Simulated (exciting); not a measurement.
Consider HfNCl, space group R-3m.

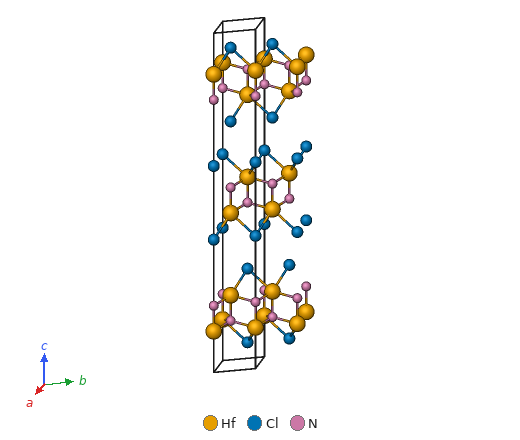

The structure (hafnium orange, chlorine blue, nitrogen pink). Bonds to atoms that aren't drawn are left out. 1×2×1 conventional cells are drawn. Some periodic images of atoms are drawn too.

```cif
data_structure
_symmetry_space_group_name_H-M 'P 1'
_symmetry_Int_Tables_number 1
_cell_length_a 9.7430
_cell_length_b 9.7430
_cell_length_c 9.7430
_cell_angle_alpha 21.081
_cell_angle_beta 21.081
_cell_angle_gamma 21.081
_cell_volume 104.79
loop_
_atom_site_label
_atom_site_type_symbol
_atom_site_fract_x
_atom_site_fract_y
_atom_site_fract_z
_atom_site_occupancy
Hf1 Hf 0.12124 0.12124 0.12124 1
Hf2 Hf 0.87876 0.87876 0.87876 1
Cl3 Cl 0.39140 0.39140 0.39140 1
Cl4 Cl 0.60860 0.60860 0.60860 1
N5 N 0.19656 0.19656 0.19656 1
N6 N 0.80344 0.80344 0.80344 1
```

Absorber: atom 3, with nearest neighbours 3 Hf at 2.74 Å and 3 N at 3.05 Å (site symmetry 3m). Method: exciting, all-electron LAPW+lo, LDA, exchange and screened direct term (singlet BSE), 2×2×2 shifted k points, 46 conduction bands, |G+q| up to 3 bohr⁻¹ (2.5 in the exchange term), full RPA screening with nempty = 77, Lorentzian half width 0.45 eV.

Predict the Cl L₂,₃ near-edge structure at this level.

Bound core exciton? Yes on this mesh: the first bright state (over 5 % of the brightest) lies at -1.26 eV from the Kohn–Sham onset and at -1.57 eV from the lowest bare transition of its own mesh. Maxima (height): 6.2 eV (0.86), 7.9 eV (0.97), 10.2 eV (1.00), 11.9 eV (0.85), 14.3 eV (0.80), 16.3 eV (0.69) and 17.9 eV (0.66); 1 lower ones aren't listed.

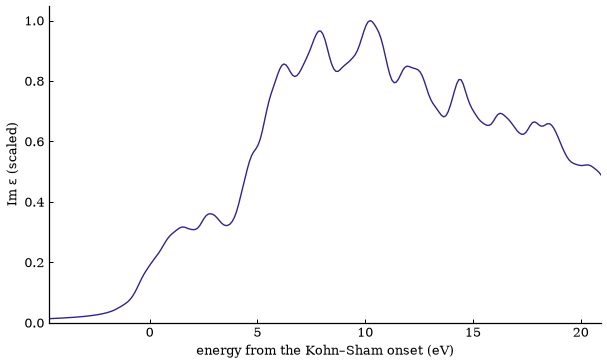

Energy from the Kohn–Sham onset, core level to the lowest empty state found on the meshes used; Im ε in relative units.

With 8 k points the binding energies are rough, and fine structure above the first lines is partly noise of the mesh. Exchange and the short-range direct term aren't converged in the kernel cutoff. The zero comes from the unshifted 3×3×3 ground-state mesh; it is exact only where the band minimum lies on that mesh. The conduction states carry no spin here, so the exchange coupling to the spinor core hole is only partly held. The structure is a Materials Project entry, computed there, and may be a hypothetical form.

Measured cost of this study's runs, whether or not they are used above (exciting, LDA, LAPW, HfNCl, 6 atoms), all on 4 MPI ranks of Intel Xeon at 2.70GHz, shared host:

| run | k-mesh | empty bands | runs | wall time |
| --- | --- | --- | --- | --- |
| SCF | 3×3×3 | – | 2 | 2.7 to 2.9 min each |
| core-level BSE | 2×2×2 | 46 | 1 | 21 min |

Each time is that of one step. Some steps read the files of earlier runs, which need not all be listed here.

[Banner, clock and machine lines of the logs are left out without a mark of their own.]

[Logs are printed without paths, hosts, clocks, repeated set-up lines and the standing remarks that a program may print on its own settings, such as how far it seeks lower states.]

[Hosts, paths, dates, database ids (printed as entryN), source tags and the programs' standing remarks are cut or masked in the printed files.]
